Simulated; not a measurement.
# Lu_Si in Si3N4 (P6_3/m), charge +1, part 2 of 2

Wanted: the geometry of Lu_Si at charge +1 in Si3N4 (P6_3/m), and the states that it brings. We take a cell of 126 host atoms with 1 Si taken out and 1 Lu put in.

Plane-wave PAW DFT, PBEsol; relaxation and single points of a defect supercell at fixed charge in a uniform background.

So far: Set-up; Relaxing the atoms, PBEsol.

### Step 2. Relaxing the atoms, PBEsol (continued)

Level of this step: plane-wave PAW DFT, PBEsol; relaxation of all atoms of a defect supercell at fixed charge in a uniform background; PAW set soft_1.

Step by step:

| step | energy less that of the first step (eV) | largest force component (eV/Å) |
| --- | --- | --- |
| 1 | 0.0000 | 11.7218 |
| 2 | -8.1031 | 4.3227 |
| 3 | -11.0320 | 0.3678 |
| 4 | -11.0180 | 0.4829 |
| 5 | -11.1188 | 0.0981 |
| 6 | -11.1133 | 0.3011 |
| 7 | -11.1225 | 0.0546 |
| 8 | -11.1240 | 0.0138 |

Relaxation steps 4, 6 were tried and not accepted.

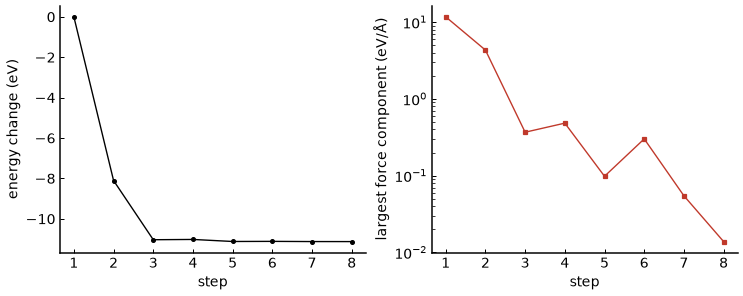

Energy and largest force along the relaxation.

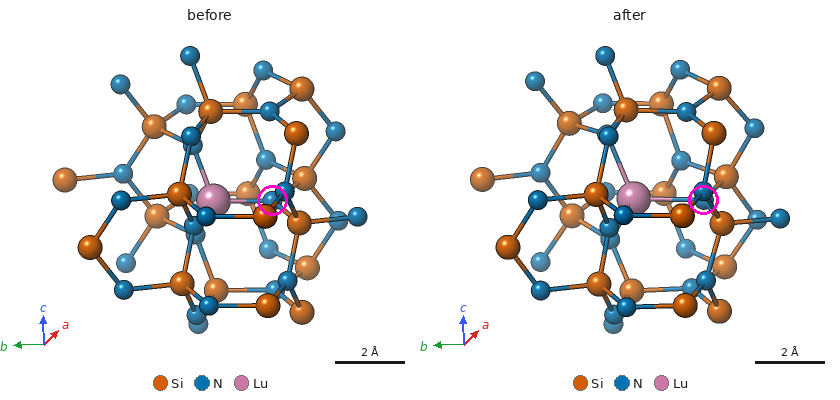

Before and after: the atoms that start within 5 Å of the centre. N62, which moves most, is ringed if it is among them.

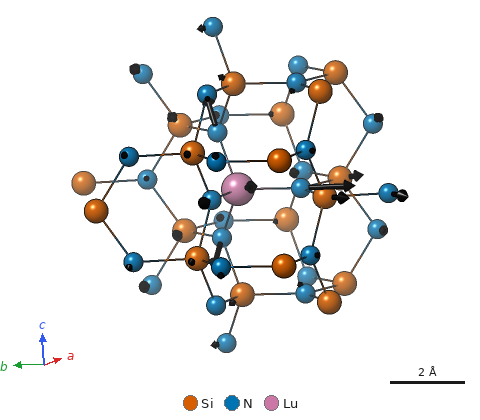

Displacements in the relaxation from the typed sites near the centre, exaggerated, the mean shift taken out; the longest in the cell stands for 0.41 Å.

The atoms that moved most (Å, from the sites as typed, ahead of the random displacement, the mean shift of all atoms taken out):

| atom | dx | dy | dz | length |
| --- | --- | --- | --- | --- |
| N62 | 0.316 | -0.265 | 0.014 | 0.413 |
| N71 | 0.029 | 0.202 | -0.263 | 0.333 |
| N113 | 0.027 | 0.196 | 0.250 | 0.319 |
| N76 | 0.025 | -0.227 | -0.001 | 0.228 |
| Si52 | 0.075 | -0.170 | 0.004 | 0.186 |
| N67 | -0.150 | -0.109 | -0.001 | 0.185 |
| Lu44 | 0.143 | 0.058 | -0.009 | 0.155 |
| N35 | -0.008 | 0.142 | -0.035 | 0.147 |

The largest force component ends at 0.0138 eV/Å, within the tolerance of 0.02 eV/Å. The energy fell by 11.12 eV, counted from the randomly displaced start.

Neighbours of Lu44 at the end:

| atom | distance (Å) |
| --- | --- |
| N71 | 2.036 |
| N113 | 2.037 |
| N62 | 2.073 |
| N67 | 2.076 |
| N83 | 2.827 |
| Si2 | 2.949 |
| Si86 | 2.958 |
| Si56 | 3.005 |

### Step 3. Single point

Defect states can disperse in a cell of this size, so the energy is taken again at a 2×2×2 shifted mesh, on the relaxed structure. This run also reports how far each state near the gap is spread, and the spin density at the nuclei.

The sampling is now a 2×2×2 shifted mesh.

Input file qp1_M2.point/input.yaml:

```yaml
crystal:
  checkpoint: "../qp1_M2.relax.run"
  host: checkpoint
total_charge: 1
basis:
  ecutwfc: 420
  xc_grid: 2
hamiltonian:
  xc: pbesol
  pseudopotentials: { kind: paw, paw: { folder: soft_1 }, xc_functional: pbe }
kpoints:
  mp_grid: { grid: [2, 2, 2], shift: [0.5, 0.5, 0.5] }
magnetization:
  spin_polarized: true
  initial_magnetization: 2
  spin_locking: { lock_magnetization: hard }
scf:
  occupations: { method: fermi_dirac, width: 0.01 }
  max_iter: 60
output:
  forces: true
  eigenvalues: true
  charged_corrections:
    epsilon: [4.29, 4.29, 4.37]
    static_epsilon: [8.29, 8.29, 8.25]
    defect_position: [0.352834, 0.473222, 0.583333]
  eigenstates: { localisation: true }
  populations: true
  efg: {}
checkpoint:
  read: "../qp1_M2.relax.run"
  write: "../qp1_M2.point.run"
  compress: false
  write_wavefunctions: false
  write_every: 100000
```

The run is started by

```sh
$ dft run input.yaml --threads 4 --pin off --max-ram 15073MiB --backend cpu --events-out ev --progress --plain --runs-dir out
```

Numbers of over 12 decimals in the logs are rounded to 6 here.

What it wrote:

```text
[...]
crystal.checkpoint: the structure is that of <dir>, a `relax` run, at its step 8: its result, under pbesol at a charge of 1 e; 126 atoms read, 0 with a starting moment; crystal.structure_sha256 for this input is
Lu: projections on atomic orbitals take those of the free atom [Kr 4d10] 4f14 5s2 5p6 5d1 6s2, of charge +0.00 (hamiltonian.pseudopotentials.projection_atoms); the dataset's partial waves leave at most 4.6e-5 of an orbital's norm unspanned inside its sphere
Lu: output.efg is read without spin–orbit coupling, which moves field gradients at and beside such atoms by some per cent and up to a factor of two; PAW files take it under magnetization.noncollinear and magnetization.spin_orbit
[...]
Crystal: 126 atoms, lattice volume = 1318.628 Å³
Basis set: ecut = 420 eV, 25805 PW (Γ), exchange–correlation on 180×180×120 points (8 copies of the dense FFT grid, shifted against one another)
Bands: 425, of which v1, the nominal top of the filled ones, is band 298 counted from 1 (297 counted from 0)
Symmetry: 1 space group operations
[...]
k-points: 4 of 8 (time reversal used)
[...]
Stability of the state it starts from, as read at its close in the collinear treatment: not read negative (Ritz values of 1 − χ₀K, real part plus size of imaginary part, from 0.96 to 1.1, by its mixing steps under no symmetry); [...]
Starting moments: Σ|m| = 2 μB on 126 of 126 sites; this step starts from the density that it was given
[...]
iter 1 solved again at ethr=1.53e-5 eV; its pass at ethr=3.10e-3 eV (dr2=9.13e-2 eV) is discarded
[...]
SCF iter  11: F=-74960.014466 eV  HF=-74960.014466 eV  |F-HF|=2.76e-10  |Δ(HF+E_count)|=   8.37e-9  Δρ=4.72e-7 (↑2.95e-7 ↓4.72e-7)  dr2=9.04e-9  dr2_m=5.77e-10  M=2.000 μB ∫|m|=2.160 μB  ethr=3.57e-12  ⟨swp⟩=3.0  Hψ=7221  notcnv=0
SCF 1 converged in 11 iterations: F = -74960.014466 eV  dr2 = 9.04e-9
[...]
SCF converged after 11 iterations
[...]
Magnetization: 2.0000 μB (299.0000 up, 297.0000 down)
Absolute magnetization: 2.1638 μB (∫|ρ↑−ρ↓|, with the PAW one-centre terms)
[...]
Per-site moments (μB) at R_I (Å): [(-0.00018167, 0.710753), (-0.000133169, 0.687792), (-0.000166639, 0.709591), [... 123 left out ...]
Free energy (F): -74960.014466 eV
[...]
Internal energy: -74960.014045 eV  (E = F + TS)
E sigma→0 (E₀):  -74960.014256 eV
Entropy (-TS):   -0.000421 eV (-0.003 meV/atom)
Fermi energy:    8.139232 (↑ 10.459680, ↓ 8.080929) eV
[...]
--- Forces (eV/Å), atoms counted from 1 ---
  atom   1  Si     0.06047661    -0.04829347     0.00713648
  atom   2  Si    -0.00527347     0.02760184     0.02935508
  [... 41 atoms left out ...]
  atom  44  Lu     0.01750389    -0.05378666     0.04177458
  [... 4 atoms left out ...]
  atom  49  Si     0.02870213    -0.01807461    -0.00007560
  [... 12 atoms left out ...]
  atom  62  N     -0.02399409     0.03468397    -0.02785872
  [... 4 atoms left out ...]
  atom  67  N     -0.01937497    -0.01210666     0.00692302
  [... 3 atoms left out ...]
  atom  71  N     -0.00573486     0.02321516    -0.03740006
  [... 11 atoms left out ...]
  atom  83  N      0.01514827     0.02632338    -0.00008302
  [... 2 atoms left out ...]
  atom  86  Si     0.05435738    -0.05770102    -0.01313061
  [... 4 atoms left out ...]
  atom  91  Si     0.00520366     0.01947643     0.00352377
  [... 21 atoms left out ...]
  atom 113  N     -0.01218376     0.03421941     0.01931753
  [... 13 atoms left out ...]
  max |Σ_I F_I| component: 3.97e-5 eV/Å
--- PAW observables at the nuclei: V_zz in 10²¹ V/m², potentials from the cell's mean, atoms counted from 1 ---
  [... 2 lines on atoms farther from the defect left out ...]
  atom   2  Si V_zz =    +1.949051   η = 0.4854   by run symmetry: allowed
            electrostatic potential = -1360.398664 V   contact ρ = 12820.385822 e/Å³   contact ρ_s (e/Å³): all electrons -0.046877, valence -0.046290
  [... 82 lines on atoms farther from the defect left out ...]
  atom  44  Lu V_zz =    +8.474058   η = 0.3339   by run symmetry: allowed
[...]
atom  49  Si V_zz =    -1.907878   η = 0.8471   by run symmetry: allowed
[...]
atom  62  N  V_zz =    -4.321442   η = 0.0210   by run symmetry: allowed
[...]
atom  67  N  V_zz =    +3.030752   η = 0.3069   by run symmetry: allowed
[...]
atom  71  N  V_zz =    -3.311281   η = 0.8797   by run symmetry: allowed
[...]
atom  83  N  V_zz =    -3.757889   η = 0.0218   by run symmetry: allowed
[...]
atom  86  Si V_zz =    +1.994314   η = 0.5078   by run symmetry: allowed
[...]
atom  91  Si V_zz =    -1.928795   η = 0.8580   by run symmetry: allowed
[...]
atom 113  N  V_zz =    -3.233498   η = 0.9260   by run symmetry: allowed
[...]
F Makov-Payne    = n/a  (the rows are of the electrons' constant alone; dft place-levels tells what screens the charge)
[...]
--- Band table (eV; the first three rows and the last of 8) ---
[...]
[... further k-points left out ...]
--- Löwdin populations: 126 sites ---
  site symbol       q [e]    m [muB]
     0     Si      2.6362    -0.0019
     1     Si      2.6457    -0.0035
  [... 41 atoms left out ...]
    43     Lu     24.2451     0.0068
  [... 4 atoms left out ...]
    48     Si      2.6389    -0.0035
  [... 12 atoms left out ...]
    61      N      5.7820     0.2928
  [... 4 atoms left out ...]
    66      N      5.8371     0.0683
  [... 3 atoms left out ...]
    70      N      5.8282     0.0946
  [... 11 atoms left out ...]
    82      N      5.8626     0.0273
  [... 2 atoms left out ...]
    85     Si      2.6454    -0.0036
  [... 4 atoms left out ...]
    90     Si      2.6387    -0.0035
  [... 21 atoms left out ...]
   112      N      5.8296     0.0897
  [... 13 atoms left out ...]
  spilling = 0.013446 (of n_electrons = 596.000000)
```

Run time: 6.2 min. Hardware: 4 threads of Intel Xeon Platinum 8259CL at 2.50GHz (Skylake/Cascade Lake), shared host; peak memory 10 GiB; 23 min of CPU time.

In the SCF lines HF is the Harris–Foulkes energy and dr2 the Hartree energy of the density residual, in eV; the loop may stop once dr2 is under the threshold and the program's other checks hold. Hψ counts applications of the Hamiltonian.

Under PBEsol at a 2×2×2 shifted mesh the largest force component on this structure is 0.11 eV/Å, so it isn't at rest in these settings.

From eigenstates.tsv, first k-point; energies on the run's zero. The participation number counts the atoms that a state is spread over, of 126; bands count from 0.

| spin | band | energy (eV) | occupation | participation | largest share on | share |
| --- | --- | --- | --- | --- | --- | --- |
| down | 291 | 7.742 | 1.00 | 23.2 | N61 | 0.08 |
| down | 292 | 7.799 | 1.00 | 26.3 | N66 | 0.11 |
| down | 293 | 7.843 | 1.00 | 53.0 | N106 | 0.07 |
| down | 294 | 7.936 | 1.00 | 43.8 | N23 | 0.06 |
| down | 295 | 7.970 | 1.00 | 45.1 | N64 | 0.07 |
| down | 296 | 8.021 | 1.00 | 40.7 | N106 | 0.06 |
| down | 297 | 8.134 | 0.01 | 15.8 | N62 | 0.23 |
| down | 298 | 8.168 | 0.00 | 33.9 | N62 | 0.09 |
| down | 299 | 12.791 | 0.00 | 80.9 | Lu44 | 0.04 |
| down | 300 | 12.821 | 0.00 | 64.5 | Lu44 | 0.07 |
| down | 301 | 12.884 | 0.00 | 75.6 | Lu44 | 0.06 |
| up | 293 | 7.777 | 1.00 | 61.3 | N62 | 0.04 |
| up | 294 | 7.817 | 1.00 | 40.6 | N62 | 0.07 |
| up | 295 | 7.882 | 1.00 | 34.3 | N23 | 0.09 |
| up | 296 | 7.924 | 1.00 | 30.9 | N22 | 0.09 |
| up | 297 | 7.997 | 1.00 | 59.0 | N63 | 0.04 |
| up | 298 | 8.068 | 1.00 | 47.5 | N19 | 0.05 |
| up | 299 | 12.781 | 0.00 | 77.7 | Lu44 | 0.04 |
| up | 300 | 12.813 | 0.00 | 65.6 | Lu44 | 0.07 |
| up | 301 | 12.876 | 0.00 | 74.6 | Lu44 | 0.06 |
| up | 302 | 12.989 | 0.00 | 89.0 | Lu44 | 0.05 |
| up | 303 | 13.100 | 0.00 | 87.8 | Lu44 | 0.03 |

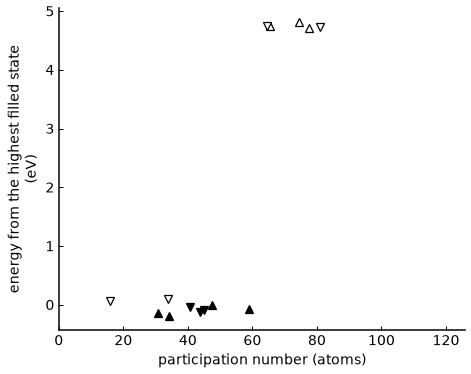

States next to the filling edge at the first k-point: energy against spread. Filled marks are occupied, open marks empty; triangles up and down are the spins.

Under PBEsol at the first k-point of a 2×2×2 shifted mesh, the highest filled state is spin up, spread over 48 of 126 atoms, and the lowest empty one, 0.07 eV above it, is spin down, spread over 16 of 126 atoms.

Löwdin populations of the atoms near the centre, and their excess over far atoms of the same element, which can also hold differences between inequivalent host sites (the log counts sites from 0):

| atom | distance from the centre (Å) | electrons | excess |
| --- | --- | --- | --- |
| Lu44 | 0.16 | 24.245 | - |
| N67 | 1.92 | 5.837 | -0.059 |
| N113 | 2.06 | 5.830 | -0.066 |
| N71 | 2.07 | 5.828 | -0.067 |
| N62 | 2.15 | 5.782 | -0.114 |
| Si86 | 2.94 | 2.645 | 0.009 |
| Si2 | 2.95 | 2.646 | 0.010 |
| N83 | 2.99 | 5.863 | -0.033 |

The largest moments in the atoms' spheres: N62 0.18, N104 0.06, N71 0.06, N113 0.05, N20 0.05, N67 0.04 μB.

Isotropic hyperfine couplings from the contact spin densities (Fermi contact term with core polarisation, no dipolar part), the largest:

| atom | isotope | distance from the centre (Å) | contact spin density (e/Å³) | A (MHz) |
| --- | --- | --- | --- | --- |
| Si56 | 29Si | 3.14 | -0.106 | 7.0 |
| Si52 | 29Si | 3.18 | -0.0900 | 5.9 |
| Si86 | 29Si | 2.94 | -0.0485 | 3.2 |
| Si2 | 29Si | 2.95 | -0.0469 | 3.1 |
| Si49 | 29Si | 3.11 | -0.0411 | 2.7 |
| Si91 | 29Si | 3.11 | -0.0405 | 2.7 |
| Si98 | 29Si | 4.19 | -0.0400 | 2.6 |
| N62 | 14N | 2.15 | 0.107 | 2.6 |
| Si14 | 29Si | 4.18 | -0.0387 | 2.5 |
| Si47 | 29Si | 3.20 | -0.0353 | 2.3 |

From the caveats of place-levels on the PBEsol run of this state at a 2×2×2 shifted mesh, each cut to its opening words:

- charge +1 (2 μB): it parts from the run at its places by a charge that spreads by about 3.1 Å along one vector (1.5 Å or more is wide), by its potential at epsilon [4.29, 4.29, [...]
- charge +1 (2 μB): its alignment with the host at atomic sites is doubtful: the mean over the far sites moves by +0.0593 eV from their farther parts to their nearer, more than [...]
- charge +1 (2 μB): its moments are held at its close (magnetization.spin_locking), by a field of 0.010 eV a Bohr magneton, and its energy and levels are of the state that this [...]

### Step 4. Outcome

| Item | Value |
| --- | --- |
| charge | +1 |
| total moment | 2.00 μB, locked in the input |
| energy gained in the first finished relaxation of this state as set up | 11.12 eV, from the randomly displaced start |
| largest displacement from the ideal sites | 0.41 Å |
| neighbours of Lu44 | N 2.04, N 2.04, N 2.07, N 2.08, N 2.83, Si 2.95, Si 2.96, Si 3.01 Å |
| move of Lu44 off its site | 0.15 Å |
| highest filled state at the first k-point | spin up, spread over 48 of 126 atoms |
| lowest empty state at the first k-point | 0.07 eV above it, spin down, spread over 16 of 126 atoms |
| largest moment in an atom's sphere | 0.18 μB on N62 |

**Reading.** At charge +1 the cell relaxes by 11.12 eV from its start (a figure that depends in part on that start) in its first finished relaxation; after the last one (PBEsol) atoms stand up to 0.41 Å from the ideal sites; at the first k-point the highest filled state is spread over 48 of 126 atoms and the lowest empty one lies 0.07 eV above it. place-levels (PBEsol) holds charge +1 at 0 μB (lowest) and 2 μB (0.02 eV over the lowest), and puts (+1/0) at -0.01 eV (with band filling) above the valence top, with a gap of 4.19 eV. The energy fell by 11.124 eV from the randomly displaced start; against the sites as typed, N62 ends farthest off, by 0.41 Å, once the mean shift is taken out. Under PBEsol the spin or a carrier reads as spread out; as far as it is, those hyperfine couplings shrink as the cell grows and aren't those of a centre alone. Limits: the images are only 8.7 Å apart; PBEsol makes the gap too small and tends to spread out bound carriers; spin–orbit coupling, which can matter with heavy atoms, is left out; force components of up to 0.11 eV/Å remain in a run at the final settings.

[Logs are printed without paths, hosts, clocks, repeated set-up lines and the standing remarks that a program may print on its own settings, such as how far it seeks lower states.]

[Hosts, paths, dates, database ids (printed as entryN), source tags and the programs' standing remarks are cut or masked in the printed files.]

[A defect's name tells the site on which it was built; relaxed atoms can leave that site.]

[For some hosts the program warned that the k-mesh of the response run may be too coarse for force constants and the static dielectric constant; such warnings are not shown here.]
